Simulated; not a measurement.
# Run report: Ga$_{23}$CoN$_{24}$ (charge −1), geometry relaxation (part 1 of 3)

- system: Ga$_{23}$CoN$_{24}$ (defect cell, 48 atoms in the cell, total charge −1)
- method: DFT PBE, scalar-relativistic, plane waves, PAW, spin-polarised

The structure derives from a Materials Project entry. It belongs to a series of runs on one base structure; here: Co on a Ga site (b), charge -1, atoms relaxed at the host's cell, started again with a moment of 1 μB.

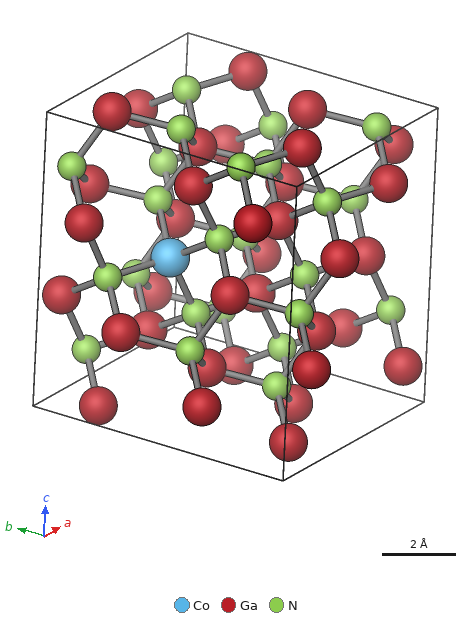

Fig. 1: The starting structure (ball-and-stick view of the cell of the calculation, seen at an oblique angle). An atom can appear more than once, as a periodic image. Near neighbours in the periodic cell (some may lie outside the picture): Co has 4 N at 2.01 to 2.02 Å; Ga has 4 N at 1.93 to 1.99 Å; N has 1 Co at 2.01 to 2.02 Å and 3 Ga at 1.93 to 1.94 Å; N has 4 Ga at 1.96 to 1.99 Å.

## Results in brief

```csv
quantity,value
outcome,converged
electrons treated,437
free energy,−101359.9506 eV
Fermi energy,11.383 eV
gap on the k-point mesh,1.27 eV
net moment of the cell,3.00 μB
integrated absolute moment,3.03 μB
final volume,564.39 Å³
largest force (length of the vector) at the end,0.023 eV/Å
hardware,"4 threads of Arm Neoverse V2, 24 GiB of memory available, shared host"
wall time,2 min (CPU time 7.6 min)
peak memory,3.1 GiB
```

## Notes

The cell is charged and computed with a neutralising background, so its energy and pressure depend on the cell and aren't those of a real crystal. Semilocal DFT without U tends to delocalise the d electrons of such compounds and to underestimate the gap.

## The input
```yaml
crystal:
  lattice:
    - [-3.2183708174, 5.5743817732, 5.2431684262]
    - [-3.2183708173, -5.5743817732, 5.2431684262]
    - [6.4367416346, 1.0e-10, 5.2431684262]
  atoms:
    - { symbol: Co, position: [0.3333958642, 0.6667291975, 0.5000625308], spin: 1.0 }
    - { symbol: Ga, position: [0.6643548359, 0.5007389896, 0.3324717142] }
    - { symbol: Ga, position: [1.0011051768, 0.832946039, 0.664374624] }
    - { symbol: Ga, position: [0.1674056562, 0.4991383809, 0.8310215025] }
    - { symbol: Ga, position: [0.4996127057, 0.8310412907, 0.1677718434] }
    - { symbol: Ga, position: [0.1658050476, 0.9976881692, 0.3340723229] }
    - { symbol: Ga, position: [0.4977079573, 0.3344385101, 0.6662793723] }
    - { symbol: Ga, position: [0.8330871299, 0.6660945925, 0.9993517174] }
    - { symbol: Ga, position: [0.8326850508, 0.1664204632, 0.4994279259] }
    - { symbol: Ga, position: [0.3327612592, 0.1660183841, 0.9997537965] }
    - { symbol: Ga, position: [0.666039107, 0.9993724404, 0.8327057737] }
    - { symbol: Ga, position: [1.0001142397, 0.3334475731, 0.1667809064] }
    - { symbol: Ga, position: [0.6650204814, 0.8326683382, 0.5013932908] }
    - { symbol: Ga, position: [1.0005347348, 0.6675238496, 0.3344509993] }
    - { symbol: Ga, position: [0.3347266241, 0.9983538147, 0.6660016716] }
    - { symbol: Ga, position: [0.4993350049, 0.6680599574, 0.831687148] }
    - { symbol: Ga, position: [0.8330320445, 0.9994329869, 0.1664827073] }
    - { symbol: Ga, position: [0.4993020578, 0.1658434269, 0.3333099394] }
    - { symbol: Ga, position: [0.8325100936, 0.4999766061, 0.6659687245] }
    - { symbol: Ga, position: [0.1666432728, 0.8326353912, 0.9991767603] }
    - { symbol: Ga, position: [0.1677843327, 0.3338680681, 0.500857183] }
    - { symbol: Ga, position: [0.6660996535, 0.3331493739, 0.9996987111] }
    - { symbol: Ga, position: [0.9998160406, 0.1663653778, 0.8327663202] }
    - { symbol: Ga, position: [0.3341905163, 0.501117666, 0.1672014015] }
    - { symbol: "N", position: [0.4620543699, 0.7953877032, 0.6287210366] }
    - { symbol: "N", position: [0.7914941156, 0.6248438584, 0.4582777073] }
    - { symbol: "N", position: [0.1254486182, 0.9590469755, 0.7919477693] }
    - { symbol: "N", position: [0.2915105251, 0.6249443739, 0.9581607823] }
    - { symbol: "N", position: [0.6257136422, 0.958614436, 0.2921152849] }
    - { symbol: "N", position: [0.2916110406, 0.124827449, 0.4581771918] }
    - { symbol: "N", position: [0.6252811026, 0.4587819515, 0.7923803089] }
    - { symbol: "N", position: [0.9585232143, 0.7917585803, 0.1246298406] }
    - { symbol: "N", position: [0.9579631739, 0.2918565476, 0.6250919136] }
    - { symbol: "N", position: [0.458425247, 0.2912965072, 0.1251898809] }
    - { symbol: "N", position: [0.7920169726, 0.1253503059, 0.9586836393] }
    - { symbol: "N", position: [0.12515413, 0.4584874633, 0.2918207966] }
    - { symbol: "N", position: [0.4613437333, 0.6242417955, 0.2872699976] }
    - { symbol: "N", position: [0.7928204676, 0.4579933882, 0.1247048951] }
    - { symbol: "N", position: [0.120603331, 0.7946770667, 0.4575751288] }
    - { symbol: "N", position: [0.2909084622, 0.4539366643, 0.6280104] }
    - { symbol: "N", position: [0.6264877102, 0.7925047938, 0.9591326377] }
    - { symbol: "N", position: [0.2918636237, 0.9583297888, 0.1250421293] }
    - { symbol: "N", position: [0.6249964555, 0.291708796, 0.4585302904] }
    - { symbol: "N", position: [0.9583754627, 0.625196957, 0.7916631221] }
    - { symbol: "N", position: [0.9580382284, 0.1261538009, 0.2913267216] }
    - { symbol: "N", position: [0.4591714605, 0.1257993044, 0.7931543768] }
    - { symbol: "N", position: [0.7924659711, 0.9598210435, 0.6258381271] }
    - { symbol: "N", position: [0.1246600549, 0.2913715618, 0.9594871342] }
  host:
    lattice:
      - [3.2183708173, 0.0, 0.0]
      - [-1.6091854087, 2.7871908866, 0.0]
      - [0.0, 0.0, 5.2431684262]
    atoms:
      - { symbol: Ga, position: [0.6666666667, 0.3333333333, 0.4991348648] }
      - { symbol: Ga, position: [0.3333333333, 0.6666666667, 0.9991348648] }
      - { symbol: "N", position: [0.6666666667, 0.3333333333, 0.8758651352] }
      - { symbol: "N", position: [0.3333333333, 0.6666666667, 0.3758651352] }
total_charge: -1
basis:
  ecutwfc: 420
  xc_grid: 2
kpoints:
  mp_grid: { grid: [2, 2, 2], shift: [0.5, 0.5, 0.5] }
hamiltonian:
  xc: pbe
scf:
  occupations: { method: gaussian, width: 0.01 }
output:
  forces: true
  stress: false
  eigenvalues: true
  populations: true
  charged_corrections:
    defect_position: [0.33304495, 0.66637829, 0.49971162]
    epsilon: [[10.4928, 0.0, 0.0], [0.0, 10.4928, 0.0], [0.0, 0.0, 11.6882]]
  write_density: true
  write_potential: true
  elf: true
  volumetric_format: npy
magnetization:
  spin_polarized: true
relax:
  adjacent_minimum: "off"
  f_tol: 0.025
  max_steps: 45
```

Run as:
```bash
dft run input.yaml --threads 4 --pin off --max-ram 10240MiB --backend cpu --events-out ev --progress --plain --runs-dir out
```

## The program's output
```
Engine: dft, aarch64-unknown-linux-gnu
Pseudopotentials: kind: paw
Pseudopotential: Co, paw, valence charge 17, recommended cutoff 420 eV (normal), Co.paw
Pseudopotential: Ga, paw, valence charge 13, recommended cutoff 420 eV (normal), Ga.paw
Pseudopotential: N, paw, valence charge 5, recommended cutoff 420 eV (normal), N.paw
Functional definition: PBE
  parameter kappa = 0.804
  parameter beta = 0.06672455060314922
  exchange = pbe_x(kappa = kappa, mu = beta*pi^2/3)
  correlation = pbe_c(beta = beta)
Crystal: 48 atoms, lattice volume = 564.388 Å³
Basis set: ecut = 420 eV, 11057 PW (Γ), exchange–correlation on 120×120×120 points (8 copies of the dense FFT grid, shifted against one another)
Bands: 267, of which v1, the nominal top of the filled ones, is band 219 counted from 1 (218 counted from 0)
Symmetry: 3 space group operations
Space group: R3 (ITA 146), of the structure as read, at distance tolerance 8.3e-5 Å
Magnetic group: BNS 146.10 (UNI 1240), of the structure as read, at distance tolerance 8.3e-5 Å
k-points: 2 of 8 (time reversal used)
Non-local potential: Co, projectors of the file, l = 0: 3, l = 1: 2, l = 2: 3, l = 3: 1
Non-local potential: Ga, projectors of the file, l = 0: 2, l = 1: 2, l = 2: 3, l = 3: 1
Non-local potential: N, projectors of the file, l = 0: 2, l = 1: 2, l = 2: 1
PAW form: soft (Blöchl's): semilocal exchange-correlation on the pseudo side does not see the compensation charge
PAW one-centre angular grid: Co, 590 points (default); XC on 64 Gauss nodes
PAW one-centre angular grid: Ga, 590 points (default); XC on 64 Gauss nodes
PAW one-centre angular grid: N, 110 points (default); XC on 64 Gauss nodes
Initial density: superposition of atomic densities (chi_scale 0.1, normalization cell, long waves kept (reshape's long-wave potential 0.04 eV rms))
Starting moments: Σ|m| = 1 μB on 1 of 48 sites
Initial wavefunctions: pseudopotential atomic-orbital guess
Functional: x = pbe(κ = 0.804, μ = 0.2195149727645171), c = pbe(β = 0.06672455060314922)
SCF iter   1: F=—  HF=-101370.957885 eV  |F-HF|=—  |Δ(HF+E_count)|=         —  Δρ=6.04e-2 (↑6.04e-2 ↓5.24e-2)  dr2=5.47e1  dr2_m=4.42e0  M=3.000 μB ∫|m|=3.004 μB  β_m=0.30  ethr=3.10e-3  ⟨swp⟩=5.5  Hψ=3454  notcnv=0  defer=32
Mixer restart at iter 1: flushing history
preconditioner: auto → Resta (q_TF=auto, 2.614 Å⁻¹)  ε∞=5.1  [insulator: Δε(μ)=0.058 eV  Ē_g=16.080 eV  σ=0.010 eV  W_gap=1.00  n_scr=166 (ndim 8)  ℏωp=32.4 eV  f_vac=0.000  D(μ)=0.02/eV (n_scr^D=0)  ε∞_Penn≈5.1]
spin=Collinear: Resta preconditioning applied to the charge; magnetization (m = ρ↑ − ρ↓) channel mixes plain (no charge-response kernel on spin).
SCF iter   2: F=—  HF=-101362.059114 eV  |F-HF|=—  |Δ(HF+E_count)|=    8.90e0  Δρ=3.53e-2 (↑3.53e-2 ↓3.32e-2)  dr2=1.63e1  dr2_m=2.08e0  M=3.000 μB ∫|m|=3.005 μB  β_m=0.48  ethr=3.10e-3  ⟨swp⟩=2.5  Hψ=1520  notcnv=0  defer=171
SCF iter   3: F=—  HF=-101359.871829 eV  |F-HF|=—  |Δ(HF+E_count)|=    2.19e0  Δρ=1.25e-2 (↑1.25e-2 ↓1.14e-2)  dr2=1.48e0  dr2_m=2.37e-1  M=3.000 μB ∫|m|=3.022 μB  β_m=0.67  ethr=3.10e-3  ⟨swp⟩=2.0  Hψ=1419  notcnv=0  defer=174
SCF iter   4: F=—  HF=-101359.986780 eV  |F-HF|=—  |Δ(HF+E_count)|=   1.15e-1  Δρ=7.34e-3 (↑6.66e-3 ↓7.34e-3)  dr2=6.67e-1  dr2_m=2.58e-3  M=3.000 μB ∫|m|=3.037 μB  β_m=0.54  ethr=3.40e-4  ⟨swp⟩=2.8  Hψ=2134  notcnv=0  defer=175
SCF iter   5: F=—  HF=-101359.910931 eV  |F-HF|=—  |Δ(HF+E_count)|=   7.58e-2  Δρ=1.52e-3 (↑1.31e-3 ↓1.52e-3)  dr2=3.95e-2  dr2_m=6.67e-4  M=3.000 μB ∫|m|=3.036 μB  β_m=0.77  ethr=1.53e-4  ⟨swp⟩=2.5  Hψ=2133  notcnv=0  defer=175
SCF iter   6: F=—  HF=-101359.951400 eV  |F-HF|=—  |Δ(HF+E_count)|=         —  Δρ=1.28e-3 (↑1.13e-3 ↓1.28e-3)  dr2=2.21e-2  dr2_m=1.36e-4  M=3.000 μB ∫|m|=3.035 μB  β_m=0.77  ethr=9.04e-6  ⟨swp⟩=2.5  Hψ=2128  notcnv=0  defer=175
Mixer restart at iter 6: flushing history
SCF iter   7: F=—  HF=-101359.956853 eV  |F-HF|=—  |Δ(HF+E_count)|=   5.45e-3  Δρ=1.51e-3 (↑1.51e-3 ↓1.42e-3)  dr2=2.62e-2  dr2_m=6.31e-5  M=3.000 μB ∫|m|=3.033 μB  β_m=0.52  ethr=5.06e-6  ⟨swp⟩=3.0  Hψ=1977  notcnv=0  defer=175
SCF iter   8: F=—  HF=-101359.949628 eV  |F-HF|=—  |Δ(HF+E_count)|=   7.22e-3  Δρ=2.15e-4 (↑2.15e-4 ↓1.96e-4)  dr2=8.71e-4  dr2_m=5.10e-6  M=3.000 μB ∫|m|=3.034 μB  β_m=0.75  ethr=5.06e-6  ⟨swp⟩=2.5  Hψ=2133  notcnv=0  defer=175
SCF iter   9: F=—  HF=-101359.950541 eV  |F-HF|=—  |Δ(HF+E_count)|=   9.13e-4  Δρ=2.11e-4 (↑1.99e-4 ↓2.11e-4)  dr2=5.98e-4  dr2_m=1.23e-6  M=3.000 μB ∫|m|=3.034 μB  β_m=0.64  ethr=1.99e-7  ⟨swp⟩=2.0  Hψ=1786  notcnv=0  defer=175
SCF iter  10: F=—  HF=-101359.950571 eV  |F-HF|=—  |Δ(HF+E_count)|=   2.94e-5  Δρ=4.59e-5 (↑3.26e-5 ↓4.59e-5)  dr2=3.98e-5  dr2_m=8.61e-7  M=3.000 μB ∫|m|=3.033 μB  β_m=0.77  ethr=1.37e-7  ⟨swp⟩=2.0  Hψ=1950  notcnv=0  defer=175
SCF iter  11: F=—  HF=-101359.950587 eV  |F-HF|=—  |Δ(HF+E_count)|=   1.64e-5  Δρ=2.55e-5 (↑2.00e-5 ↓2.55e-5)  dr2=6.57e-6  dr2_m=6.62e-8  M=3.000 μB ∫|m|=3.034 μB  β_m=0.89  ethr=9.11e-9  ⟨swp⟩=2.0  Hψ=1942  notcnv=0  defer=175
SCF iter  12: F=-101359.950586 eV  HF=-101359.950589 eV  |F-HF|=3.15e-6  |Δ(HF+E_count)|=   2.18e-6  Δρ=1.66e-5 (↑1.37e-5 ↓1.66e-5)  dr2=3.74e-6  dr2_m=3.35e-8  M=3.000 μB ∫|m|=3.034 μB  ethr=1.50e-9  ⟨swp⟩=13.8  Hψ=9407  notcnv=0
SCF 1 converged in 12 iterations: F = -101359.950586 eV  dr2 = 3.74e-6
  greatest PAW one-centre occupation: 1.003 electrons in one spin orbital (limit 2), on the Co atom at site 0 (counted from 0), in its partial waves of l = 1
relax step   1: F+E_penalty+E_count = -101359.95058599 eV  Δ(F+E_penalty+E_count) = +0.000e0 eV  max|allowed force component| = 2.302e-2 eV/Å  Δτ_max = 0.0000 Å  (12 SCF iters, dr2 threshold 1.56e-5 eV, accepted)
Initial density: handed on by an earlier stage of this run
Starting moments: Σ|m| = 1 μB on 1 of 48 sites; this step starts from the density that it was given
Initial wavefunctions: those handed on with the density
iter 1 solved again at ethr=3.79e-10 eV; its pass at ethr=3.10e-3 eV (dr2=1.66e-6 eV) is discarded
SCF iter   1: F=—  HF=-101359.950589 eV  |F-HF|=—  |Δ(HF+E_count)|=         —  Δρ=1.20e-5 (↑1.20e-5 ↓9.05e-6)  dr2=1.66e-6  dr2_m=2.19e-8  M=3.000 μB ∫|m|=3.034 μB  β_m=0.65  ethr=3.79e-10  ⟨swp⟩=1.0  Hψ=2496  notcnv=0
preconditioner: auto → Resta (q_TF=auto, 2.614 Å⁻¹)  ε∞=5.1  [insulator: Δε(μ)=1.269 eV  Ē_g=16.076 eV  σ=0.010 eV  W_gap=1.00  n_scr=166 (ndim 8)  ℏωp=32.4 eV  f_vac=0.010  D(μ)=0.00/eV (n_scr^D=0)  ε∞_Penn≈5.1]
spin=Collinear: Resta preconditioning applied to the charge; magnetization (m = ρ↑ − ρ↓) channel mixes plain (no charge-response kernel on spin).
SCF iter   2: F=—  HF=-101359.950589 eV  |F-HF|=—  |Δ(HF+E_count)|=   7.66e-8  Δρ=5.20e-6 (↑5.20e-6 ↓2.78e-6)  dr2=2.18e-7  dr2_m=1.77e-8  M=3.000 μB ∫|m|=3.034 μB  β_m=0.40  ethr=3.79e-10  ⟨swp⟩=2.0  Hψ=1942  notcnv=0
SCF iter   3: F=—  HF=-101359.950589 eV  |F-HF|=—  |Δ(HF+E_count)|=   1.15e-7  Δρ=1.79e-6 (↑1.10e-6 ↓1.79e-6)  dr2=4.85e-8  dr2_m=1.56e-9  M=3.000 μB ∫|m|=3.034 μB  β_m=0.65  ethr=4.99e-11  ⟨swp⟩=2.0  Hψ=1942  notcnv=0
SCF iter   4: F=-101359.950589 eV  HF=-101359.950589 eV  |F-HF|=1.34e-9  |Δ(HF+E_count)|=   4.78e-8  Δρ=1.09e-6 (↑9.56e-7 ↓1.09e-6)  dr2=1.52e-8  dr2_m=3.18e-9  M=3.000 μB ∫|m|=3.034 μB  ethr=1.11e-11  ⟨swp⟩=6.0  Hψ=6254  notcnv=0
SCF 2 converged in 4 iterations: F = -101359.950589 eV  dr2 = 1.52e-8
relax step   2: F+E_penalty+E_count = -101359.95058864 eV  Δ(F+E_penalty+E_count) = -2.651e-6 eV  max|allowed force component| = 2.296e-2 eV/Å  Δτ_max = 0.0000 Å  (4 SCF iters, accepted)
```

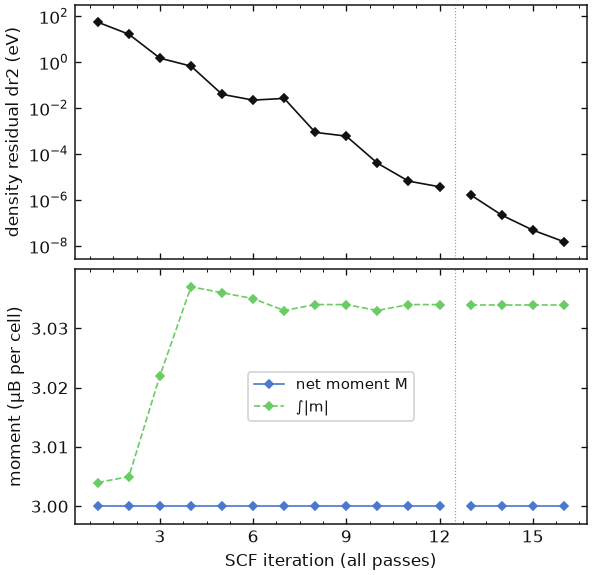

Fig. 2: Convergence of the self-consistent field: density residual dr2 and magnetic moment against the SCF iteration. The dotted lines part the SCF passes of the relaxation: geometry steps, rejected trials and re-solves on a re-selected basis. The passes take 12 and 4 iterations. The net moment stays at 3.0 μB per cell.

```
SCF converged after 4 iterations
Magnetization: 3.0000 μB (220.0000 up, 217.0000 down)
Absolute magnetization: 3.0325 μB (∫|ρ↑−ρ↓|, with the PAW one-centre terms)
Spin contamination: 0.0092 ħ² per cell (⟨S²⟩ above its minimum at these occupations)
Per-site moments (μB) at R_I (Å): [(2.1809018015190604, 0.8304995323713941), (0.002159306448267736, 0.7979071019651973), (0.002131285283006197, 0.7980673226821043), (0.002159306448267881, 0.7979071019651978), (0.002131285283006071, 0.798067322682104), (0.002159306448268078, 0.797907101965197), (0.0021312852830061807, 0.7980673226821038), (0.0001780901581073839, 0.8088052160765218), (0.00017809015810735845, 0.8088052160765218), (0.00017809015810738748, 0.8088052160765212), (0.0007456876613974713, 0.8091382172718086), (0.0009350930090553362, 0.809395797734112), (0.0017784203787903623, 0.7977901334564743), (0.0017169125930572157, 0.801153474341081), (0.0017784203787902008, 0.7977901334564749), (0.0017784203787898083, 0.7977901334564744), (-5.508063885677501e-5, 0.8101487632351467), (0.00012453590481986153, 0.8102462801773385), (0.00012453590481992404, 0.8102462801773379), (0.0001245359048199139, 0.8102462801773386), (0.0017169125930577044, 0.8011534743410821), (-5.508063885680173e-5, 0.8101487632351462), (-5.508063885708902e-5, 0.8101487632351466), (0.0017169125930575756, 0.8011534743410814), (0.05837111148472229, 0.7977901334564743), (0.0015196662873873193, 0.8102462801773379), (0.00011866296579498078, 0.8101487632351466), (0.0015196662873874418, 0.8102462801773386), (0.00011866296579489543, 0.8101487632351467), (0.0015196662873874585, 0.8102462801773385), (0.00011866296579524183, 0.8101487632351462), (0.002520797929155344, 0.8117064610282255), (0.00252079792915551, 0.8117064610282242), (0.002520797929155445, 0.8117064610282235), (0.0008067892309209321, 0.8120896234275048), (0.0022618398992895914, 0.8113114405525719), (0.06575894914754632, 0.7979071019651973), (0.0062070974230685645, 0.8093957977341142), (0.06575894914754653, 0.797907101965197), (0.06575894914754643, 0.7979071019651978), (0.010148419005856307, 0.8088052160765218), (0.0006102014184180389, 0.8107684095765558), (0.0006102014184181485, 0.8107684095765557), (0.00061020141841791, 0.8107684095765552), (0.006207097423068475, 0.8093957977341134), (0.010148419005856097, 0.8088052160765212), (0.010148419005856233, 0.8088052160765218), (0.006207097423068621, 0.809395797734112)]
Free energy (F): -101359.950589 eV
Harris-Foulkes:  -101359.950589 eV  (|F-HF|=1.34e-9)
Internal energy: -101359.950589 eV  (E = F + TS)
E sigma→0 (E₀):  -101359.950589 eV
Fermi energy:    11.382658 eV
```
